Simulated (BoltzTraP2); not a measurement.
# K₂Te: S against the chemical potential

K₂Te, cubic, space group Fm3̄m (No. 225), a = 7.927 Å. Bands from the unnamed code with LDA, interpolated and summed by BoltzTraP2 with a constant relaxation time.

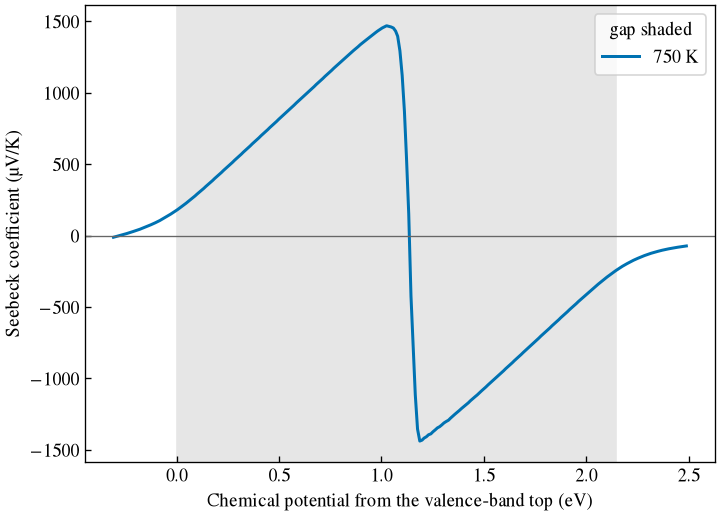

At 750 K S reaches 1469 µV/K on the hole side of the gap and −1438 µV/K on the electron side. It passes through zero at 1.14 eV, where the parts of holes and electrons cancel, close to the middle of the gap. The rule of Goldsmid and Sharp, E_g ≈ 2e|S|T at the largest |S|, gives 2.20 eV; the gap of these bands is 2.14 eV. LDA tends to make gaps too small, and the peaks with them. Spin–orbit coupling is left out; it would split the bands at the edges, which can change the curves for holes most.

Values given without a source come from calculations.

Measured cost of this study's runs, whether or not they are used above (LDA, K2Te, 3 atoms), all on 2 threads of Intel Xeon 6975P-C (Granite Rapids), shared host:

| program | run | k-mesh | cutoff | dense mesh | wall time |
| --- | --- | --- | --- | --- | --- |
| unnamed code | cell relaxation | 6×6×6 | 420 eV | – | 2.1 s |
| unnamed code | SCF, dense-mesh levels and bands, from a saved state | 6×6×6 | 420 eV | 12×12×12 | 3.4 s |
| BoltzTraP2 | BoltzTraP2 interpolation and integration | – | – | 12×12×12 | 2.9 s |
